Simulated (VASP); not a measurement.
# Band structure of Nb₃In, by element

Nb₃In in the cubic space group Pm3̄n; a = 5.158 Å. An LDA calculation by VASP (6 × 6 × 6 k-points). The size of the dots shows how much of each state lies on each element, as shares of the weight projected on atoms.

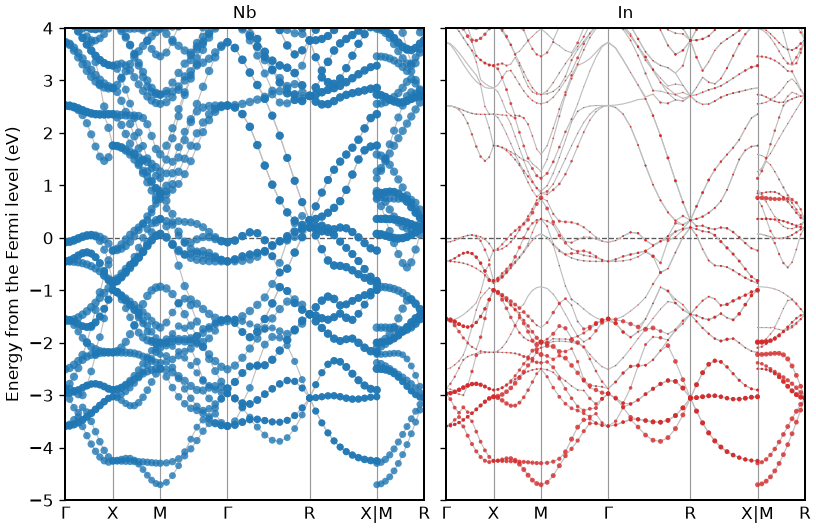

Within 0.3 eV of the Fermi level the states on these lines have 94 % of their weight on Nb and 6 % on In. No spin–orbit coupling is included, which for In changes the bands noticeably.

Cost of the run (VASP, SCF and bands, LDA, Nb3In, 8 atoms, k-mesh 6×6×6, cutoff 400 eV): 75 s of wall time on 8 MPI ranks of Intel Xeon 6975P-C (Granite Rapids), shared host.
